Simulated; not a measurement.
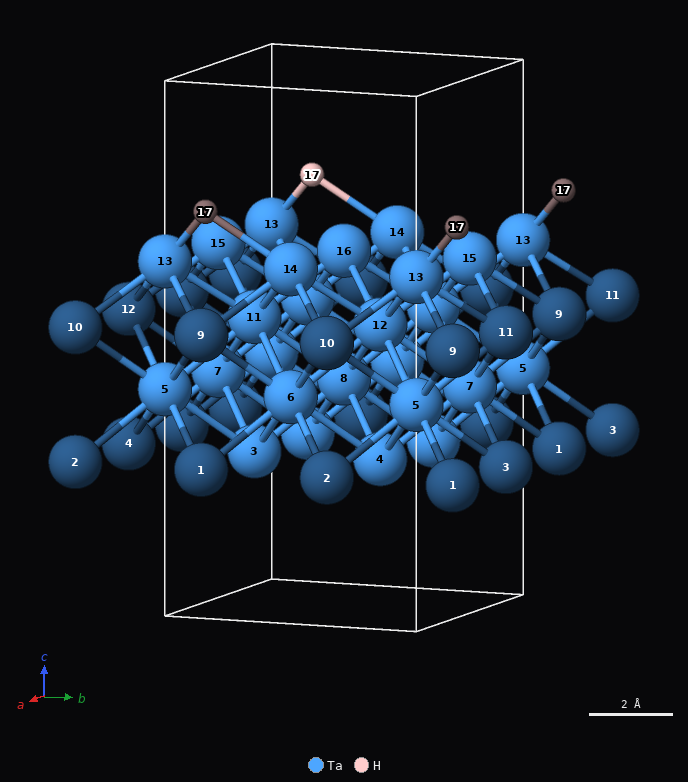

Fig. 1: The input geometry (ball-and-stick view of the cell of the calculation, with the vacuum cut short, seen slightly off an axis; neighbours outside the cell are drawn fainter; atoms are numbered from 1 in the order of the input). Near neighbours in the crystal (not all of them lie inside the picture): Ta has 4 Ta at 2.78 to 2.87 Å; Ta has 8 Ta at 2.78 to 2.87 Å; Ta has 1 H at 1.88 to 2.51 Å and 4 Ta at 2.78 Å; H has 2 Ta at 1.88 to 2.51 Å.

# Ta₁₆H: single-point calculation (part 1 of 2)

The run: single-point calculation of Ta₁₆H (slab, 17 atoms in the cell). Method and program: DFT, PBE, plane waves, PAW, PAW set soft_1, no spin polarisation.

The structure derives from an entry of the Crystallography Open Database. Figures and captions count atoms from 1; the log counts them from 0 in places.

## The input
```yaml
crystal:
  lattice:
    - [6.6379342676, 0.0, 0.0]
    - [0.0, 6.6379342676, 0.0]
    - [0.0, 0.0, 20.299655959]
  atoms:
    - { symbol: Ta, position: [0.25, 0.25, 0.1970476745] }
    - { symbol: Ta, position: [0.25, 0.75, 0.1970476745] }
    - { symbol: Ta, position: [0.75, 0.25, 0.1970476745] }
    - { symbol: Ta, position: [0.75, 0.75, 0.1970476745] }
    - { symbol: Ta, position: [0.0, 0.0, 0.278797019] }
    - { symbol: Ta, position: [0.0, 0.5, 0.278797019] }
    - { symbol: Ta, position: [0.5, 0.0, 0.278797019] }
    - { symbol: Ta, position: [0.5, 0.5, 0.278797019] }
    - { symbol: Ta, position: [0.25, 0.25, 0.3599139068] }
    - { symbol: Ta, position: [0.25, 0.75, 0.3599139068] }
    - { symbol: Ta, position: [0.75, 0.25, 0.3599139068] }
    - { symbol: Ta, position: [0.75, 0.75, 0.3599139068] }
    - { symbol: Ta, position: [0.0, 0.0, 0.4334879358] }
    - { symbol: Ta, position: [0.0, 0.5, 0.4334879358] }
    - { symbol: Ta, position: [0.5, 0.0, 0.4334879358] }
    - { symbol: Ta, position: [0.5, 0.5, 0.4334879358] }
    - { symbol: H, position: [0.0625, 0.1875, 0.4998770497] }
kpoints:
  mp_grid: { grid: [4, 4, 1], shift: [0.5, 0.5, 0.0] }
hamiltonian:
  xc: pbe
  pseudopotentials: { kind: paw, paw: { folder: soft_1 } }
scf:
  occupations: { method: gaussian, width: 0.1 }
  mixing: { algorithm: anderson, beta: 0.2, ndim: 16 }
output:
  forces: true
  eigenvalues: true
efield:
  axis: 3
  dipole_correction: true
  ramp_width: 0.04
```

Machine: 4 threads of Arm Neoverse V2, 24 GiB of memory available, shared host.

Launched with:
```bash
dft run input.yaml --threads 4 --pin off --max-ram 12288MiB --backend cpu --events-out ev --progress --plain --runs-dir out
```

## Log
```
Engine: dft, aarch64-unknown-linux-gnu
Pseudopotentials: kind: paw
Pseudopotential: Ta, paw, valence charge 13, recommended cutoff 420 eV (normal), [file]
Pseudopotential: H, paw, valence charge 1, recommended cutoff 420 eV (normal), [file]
Functional definition: PBE
  parameter kappa = 0.804
  parameter beta = 0.06672455060314922
  exchange = pbe_x(kappa = kappa, mu = beta*pi^2/3)
  correlation = pbe_c(beta = beta)
Crystal: 17 atoms, lattice volume = 894.447 Å³
Basis set: ecut = 420 eV, 17475 PW (Γ), exchange–correlation on 90×90×288 points (8 copies of the dense FFT grid, shifted against one another)
Bands: 126, of which v1, the nominal top of the filled ones, is band 105 counted from 1 (104 counted from 0)
Symmetry: 1 space group operations
Space group: P1 (ITA 1), of the structure as read, at distance tolerance 9.6e-5 Å
k-points: 8 of 16 (time reversal used)
Non-local potential: Ta, projectors of the file, l = 0: 3, l = 1: 2, l = 2: 2, l = 3: 1
Non-local potential: H, projectors of the file, l = 0: 2, l = 1: 1
PAW form: soft (Blöchl's): semilocal exchange-correlation on the pseudo side does not see the compensation charge
PAW one-centre angular grid: Ta, 590 points (default); XC on 64 Gauss nodes
PAW one-centre angular grid: H, 110 points (default); XC on 64 Gauss nodes
Initial density: superposition of atomic densities (neutral atoms: chi_scale 0, normalization atom)
Initial wavefunctions: pseudopotential atomic-orbital guess
Functional: x = pbe(κ = 0.804, μ = 0.2195149727645171), c = pbe(β = 0.06672455060314922)
SCF iter   1: F=—  HF=-158950.592333 eV  |F-HF|=—  |Δ(HF+E_count)|=         —  Δρ=4.71e-2  dr2=1.68e2  ethr=3.10e-3  p=0.000 e·Å  D=1.84e-6 V/Å  ΔV_dip=-0.00 eV  dr2_dipole=5.92e0  V_vac-E_F(+/−)=6.75/6.75 eV  ⟨swp⟩=10.2  Hψ=5281  notcnv=0
efield: sawtooth ramp at fractional position 0.8285 (placed from the atoms, in the widest stretch of the axis that holds none; the zero of the levels goes with the place), width 0.0400; the density the first Hamiltonian is built on has a dipole p = 0.000 e·Å; the dipole correction subtracts the counter field D = 1.84e-6 V/Å, which shifts the + side's vacuum level by -0.00 eV against the − side's; the planar-averaged density in the ramp window peaks in size at 2.0e-6 e/Å³
preconditioner: auto → LDOS  [metal: Δε(μ)=0.055 eV  Ē_g=4.264 eV  σ=0.100 eV  W_gap=0.29  n_scr=160 (ndim 16)  ℏωp=11.2 eV  f_vac=0.550  D(μ)=17.00/eV (n_scr^D=90)  β=0.2 kept]
SCF iter   2: F=—  HF=-158940.654274 eV  |F-HF|=—  |Δ(HF+E_count)|=    9.94e0  Δρ=3.51e-2  dr2=8.61e1  ethr=3.10e-3  p=-0.123 e·Å  D=-2.49e-2 V/Å  ΔV_dip=0.51 eV  dr2_dipole=3.06e0  V_vac-E_F(+/−)=5.88/5.37 eV  ⟨swp⟩=3.0  Hψ=1611  notcnv=0  defer=78  κ⁻¹=1.0e0(r=1)
SCF iter   3: F=—  HF=-158934.041174 eV  |F-HF|=—  |Δ(HF+E_count)|=    6.61e0  Δρ=2.14e-2  dr2=2.41e1  ethr=3.10e-3  p=-0.406 e·Å  D=-8.22e-2 V/Å  ΔV_dip=1.67 eV  dr2_dipole=4.86e0  V_vac-E_F(+/−)=3.85/2.18 eV  ⟨swp⟩=7.5  Hψ=3785  notcnv=0  defer=60  κ⁻¹=4.4e-4(r=2)
SCF iter   4: F=—  HF=-158933.057153 eV  |F-HF|=—  |Δ(HF+E_count)|=   9.84e-1  Δρ=1.67e-2  dr2=7.94e0  ethr=3.10e-3  p=-0.332 e·Å  D=-6.71e-2 V/Å  ΔV_dip=1.36 eV  dr2_dipole=2.19e0  V_vac-E_F(+/−)=4.13/2.77 eV  ⟨swp⟩=3.1  Hψ=1306  notcnv=0  defer=60  κ⁻¹=9.0e-5(r=3)
SCF iter   5: F=—  HF=-158932.635201 eV  |F-HF|=—  |Δ(HF+E_count)|=   4.22e-1  Δρ=6.88e-3  dr2=1.91e0  ethr=3.10e-3  p=-0.062 e·Å  D=-1.26e-2 V/Å  ΔV_dip=0.26 eV  dr2_dipole=1.14e-1  V_vac-E_F(+/−)=3.89/3.63 eV  ⟨swp⟩=3.6  Hψ=1251  notcnv=0  defer=58  κ⁻¹=1.4e-5(r=4)
SCF iter   6: F=—  HF=-158932.593986 eV  |F-HF|=—  |Δ(HF+E_count)|=   4.12e-2  Δρ=4.73e-3  dr2=5.02e-1  ethr=9.15e-4  p=-0.019 e·Å  D=-3.85e-3 V/Å  ΔV_dip=0.08 eV  dr2_dipole=1.68e-2  V_vac-E_F(+/−)=4.12/4.04 eV  ⟨swp⟩=3.2  Hψ=1515  notcnv=0  defer=58  κ⁻¹=1.6e-5(r=5)
SCF iter   7: F=—  HF=-158932.591583 eV  |F-HF|=—  |Δ(HF+E_count)|=   2.40e-3  Δρ=2.28e-3  dr2=3.07e-1  ethr=2.40e-4  p=-0.009 e·Å  D=-1.78e-3 V/Å  ΔV_dip=0.04 eV  dr2_dipole=2.46e-2  V_vac-E_F(+/−)=3.91/3.88 eV  ⟨swp⟩=2.5  Hψ=1436  notcnv=0  defer=58  κ⁻¹=7.5e-6(r=6)
SCF iter   8: F=—  HF=-158932.583748 eV  |F-HF|=—  |Δ(HF+E_count)|=   7.84e-3  Δρ=1.09e-3  dr2=4.54e-2  ethr=1.47e-4  p=-0.002 e·Å  D=-4.63e-4 V/Å  ΔV_dip=0.01 eV  dr2_dipole=1.03e-2  V_vac-E_F(+/−)=3.96/3.95 eV  ⟨swp⟩=2.0  Hψ=1214  notcnv=0  defer=58  κ⁻¹=2.2e-6(r=7)
SCF iter   9: F=—  HF=-158932.589581 eV  |F-HF|=—  |Δ(HF+E_count)|=   5.83e-3  Δρ=9.50e-4  dr2=8.66e-2  ethr=2.17e-5  p=0.012 e·Å  D=2.37e-3 V/Å  ΔV_dip=-0.05 eV  dr2_dipole=4.56e-3  V_vac-E_F(+/−)=3.95/4.00 eV  ⟨swp⟩=2.0  Hψ=1249  notcnv=0  defer=58  κ⁻¹=1.5e-7(r=8)
SCF iter  10: F=—  HF=-158932.584454 eV  |F-HF|=—  |Δ(HF+E_count)|=   5.13e-3  Δρ=3.89e-4  dr2=5.38e-3  ethr=2.17e-5  p=0.017 e·Å  D=3.53e-3 V/Å  ΔV_dip=-0.07 eV  dr2_dipole=3.89e-5  V_vac-E_F(+/−)=3.97/4.05 eV  ⟨swp⟩=2.0  Hψ=1186  notcnv=0  defer=58  κ⁻¹=1.4e-7(r=9)
SCF iter  11: F=—  HF=-158932.584631 eV  |F-HF|=—  |Δ(HF+E_count)|=   1.78e-4  Δρ=2.39e-4  dr2=2.63e-3  ethr=2.58e-6  p=0.019 e·Å  D=3.87e-3 V/Å  ΔV_dip=-0.08 eV  dr2_dipole=9.76e-8  V_vac-E_F(+/−)=3.98/4.06 eV  ⟨swp⟩=2.0  Hψ=1234  notcnv=0  defer=58  κ⁻¹=1.6e-8(r=10)
SCF iter  12: F=—  HF=-158932.584594 eV  |F-HF|=—  |Δ(HF+E_count)|=   3.70e-5  Δρ=1.12e-4  dr2=8.21e-4  ethr=1.26e-6  p=0.019 e·Å  D=3.82e-3 V/Å  ΔV_dip=-0.08 eV  dr2_dipole=5.12e-5  V_vac-E_F(+/−)=3.98/4.05 eV  ⟨swp⟩=1.8  Hψ=1055  notcnv=0  defer=58  κ⁻¹=7.1e-9(r=11)
SCF iter  13: F=—  HF=-158932.584558 eV  |F-HF|=—  |Δ(HF+E_count)|=   3.65e-5  Δρ=5.67e-5  dr2=2.24e-4  ethr=3.93e-7  p=0.020 e·Å  D=4.04e-3 V/Å  ΔV_dip=-0.08 eV  dr2_dipole=4.24e-5  V_vac-E_F(+/−)=3.98/4.06 eV  ⟨swp⟩=1.9  Hψ=1241  notcnv=0  defer=58  κ⁻¹=9.1e-10(r=12)
SCF iter  14: F=—  HF=-158932.584542 eV  |F-HF|=—  |Δ(HF+E_count)|=   1.65e-5  Δρ=3.09e-5  dr2=2.79e-5  ethr=1.07e-7  p=0.021 e·Å  D=4.30e-3 V/Å  ΔV_dip=-0.09 eV  dr2_dipole=1.50e-6  V_vac-E_F(+/−)=3.98/4.07 eV  ⟨swp⟩=2.4  Hψ=1301  notcnv=0  defer=58  κ⁻¹=7.6e-10(r=13)
SCF iter  15: F=—  HF=-158932.584448 eV  |F-HF|=—  |Δ(HF+E_count)|=   9.33e-5  Δρ=1.14e-5  dr2=2.23e-6  ethr=1.33e-8  p=0.022 e·Å  D=4.40e-3 V/Å  ΔV_dip=-0.09 eV  dr2_dipole=1.84e-7  V_vac-E_F(+/−)=3.98/4.07 eV  ⟨swp⟩=2.4  Hψ=1376  notcnv=0  defer=58  κ⁻¹=7.4e-11(r=14)
SCF iter  16: F=—  HF=-158932.584449 eV  |F-HF|=—  |Δ(HF+E_count)|=   1.01e-6  Δρ=5.37e-6  dr2=8.19e-7  ethr=1.07e-9  p=0.022 e·Å  D=4.44e-3 V/Å  ΔV_dip=-0.09 eV  dr2_dipole=2.70e-7  V_vac-E_F(+/−)=3.98/4.07 eV  ⟨swp⟩=2.9  Hψ=1702  notcnv=0  defer=58  κ⁻¹=4.9e-11(r=15)
SCF iter  17: F=—  HF=-158932.584450 eV  |F-HF|=—  |Δ(HF+E_count)|=   4.16e-7  Δρ=3.02e-6  dr2=3.59e-7  ethr=3.92e-10  p=0.022 e·Å  D=4.44e-3 V/Å  ΔV_dip=-0.09 eV  dr2_dipole=7.18e-8  V_vac-E_F(+/−)=3.98/4.07 eV  ⟨swp⟩=2.0  Hψ=1138  notcnv=0  defer=58  κ⁻¹=1.7e-11(r=15)
SCF iter  18: F=-158932.584450 eV  HF=-158932.584450 eV  |F-HF|=1.25e-8  |Δ(HF+E_count)|=   1.57e-7  Δρ=1.39e-6  dr2=2.45e-8  ethr=4.78e-11  p=0.022 e·Å  D=4.44e-3 V/Å  ΔV_dip=-0.09 eV  dr2_dipole=5.35e-9  V_vac-E_F(+/−)=3.98/4.07 eV  ⟨swp⟩=18.9  Hψ=5472  notcnv=0
SCF 1 converged in 18 iterations: F = -158932.584450 eV  dr2 = 2.45e-8
  greatest PAW one-centre occupation: 0.999 electrons in one spin orbital (limit 2), on the Ta atom at site 6 (counted from 0), in its partial waves of l = 0
```

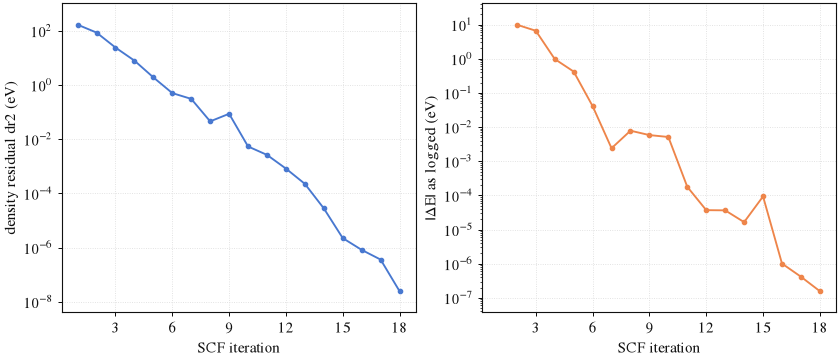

Fig. 2: Convergence of the self-consistent field: density residual dr2 and size of the energy change against the SCF iteration. The residual falls almost steadily, with no more than small rises.

```
SCF converged after 18 iterations
Stability not checked: this state was not tested for a lower state beside it, because the mixer in use, unlike msr1, does not test its closes by its own steps (another_mixer; see scf.mixing.algorithm and scf.lower_state_search)
Free energy (F): -158932.584450 eV
Harris-Foulkes:  -158932.584450 eV  (|F-HF|=1.25e-8)
Internal energy: -158932.478306 eV  (E = F + TS)
E sigma→0 (E₀):  -158932.531378 eV
Entropy (-TS):   -0.106144 eV (-6.244 meV/atom)
Fermi energy:    3.575062 eV
Dipole field:    D = 0.004491 V/Å  (p = 0.022198 e·Å, saw-weighted, corrected)
Work function:   Φ+ = 3.9778 eV   Φ− = 4.0689 eV
Levels:          The Fermi level and band energies are counted from a zero that moves with the ramp; work functions are not
--- Per-component energies (eV) ---
  E_band       = -4892.592469
  E_kinetic    = 6265.770385
  E_local      = -151057.436707  (includes V_loc(G=0)·N_el)
  E_nonlocal   = -176.059156
  E_hartree    = 72718.462828
  E_xc         = -5123.742758
  E_vxc        = -3715.843335  (∫ρ·V_xc dr)
  E_paw        = -132872.155663  (= ΣΔE_a)
  E_vpaw       = -1646.522874  (= ΣTr[D̂ρ^β])
  E_aug_tail   = 0.000570  (compensation charges beyond the density's cutoff)
  E_efield     = 0.000050  (sawtooth field / dipole correction)
  E_vefield    = 0.576965  (∫n·V_field dr)
  E_ewald      = 51312.682145
  E_smearing   = -0.106144  (= −TS)
  E_closure    = 0.000000  (closes the sum)
  Σ components = -158932.584450   (vs F -158932.584450, Δ=0.00e0)
```

Time and hardware: the run behind this (17 atoms in its input) took 38 s (wall time) on 4 threads of Arm Neoverse V2. The machine was shared with other jobs. The program was a development build.
